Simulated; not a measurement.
# Surface and inner atoms of Ag: density of states

A free-standing slab of Ag with (110) faces, 8 atomic layers thick. A PBEsol calculation by the program (a plane-wave cutoff of 420 eV and 10 × 14 × 1 k-points). Curves are smoothed (Gaussian, σ = 0.15 eV).

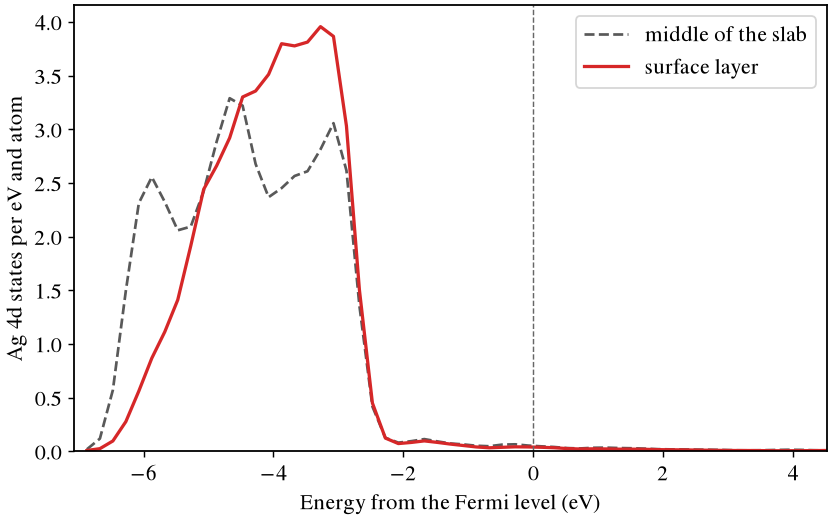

In the range drawn the filled Ag 4d states of a surface atom lie at −4.03 eV on average, those of an atom in the middle of the slab at −4.39 eV. At the Fermi level the surface atom has 0.040 Ag 4d states per eV, the inner one 0.052.

So thin a slab has no true bulk in its middle.

Measured cost: 19 s on 8 threads of Arm Neoverse V1, shared host (SCF, states at listed k-points and DOS, PBEsol, Ag, 8 atoms, k-mesh 10×14×1, cutoff 420 eV).
